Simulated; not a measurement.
# Atoms in Sr₃Ru₂O₇

Sr₃Ru₂O₇, tetragonal, space group I4/mmm (No. 139), a = 3.863 Å and c = 20.837 Å. The picture shows the structure after relaxing cell and atoms with r²SCAN.

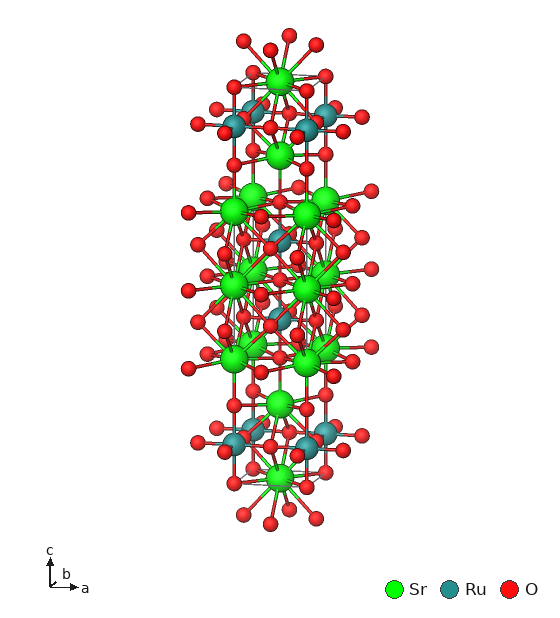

Atoms beyond the cell are drawn where they complete the neighbours of those inside.

Of the 6 Sr atoms in the cell, 2 have twelve O neighbours, 2.73–2.81 Å away, at the corners of a cuboctahedron. The other 4 have nine O neighbours, one at 2.44 Å and eight at 2.67–2.74 Å. Around each Ru lie six O, at the corners of a distorted octahedron, four at 1.93 Å and two at 2.04–2.06 Å. The RuO₆ octahedra share corners with one another. Taken together, the bonds run through the whole crystal in three dimensions.

With 2 formula units in a cell of 311.0 Å³ the density is 6.16 g/cm³.

The run (cell relaxation, r2SCAN, Sr3Ru2O7, 12 atoms, k-mesh 12×12×12, cutoff 500 eV) took 61 s on 8 threads of AMD EPYC 9B45 (Zen 5), shared host.
